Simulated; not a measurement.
# How the atoms sit in AgI

AgI (space group Fm3̄m, No. 225); a = 5.900 Å. The picture shows the structure after relaxing cell and atoms with LDA.

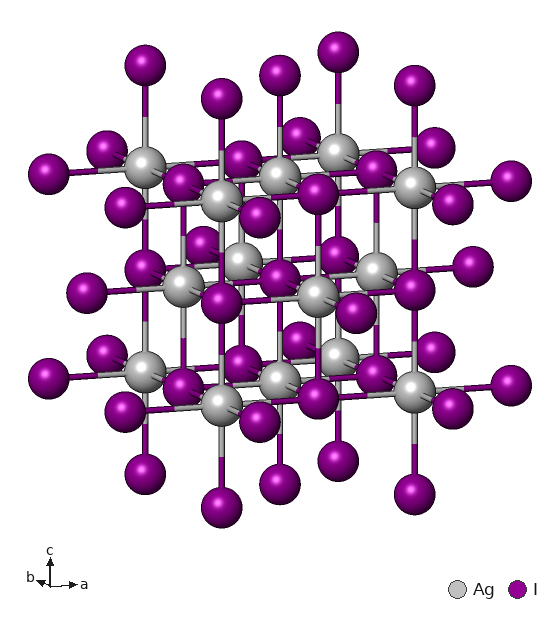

Atoms beyond the cell are drawn where they complete the neighbours of those inside.

Each Ag has six I neighbours, 2.95 Å away, at the corners of a regular octahedron. The AgI₆ octahedra share edges and corners with one another. Each I is bound to six Ag. The bonds link all atoms into one three-dimensional net.

The conventional cell holds 4 formula units in 205.4 Å³, which makes a density of 7.59 g/cm³. The structure is taken as given: this run doesn't tell whether it is the form that the compound takes at room conditions.

The run (cell relaxation, LDA, AgI, 2 atoms, k-mesh 10×10×10, cutoff 420 eV) took 4.2 s on 4 threads of Arm Neoverse V1, shared host.
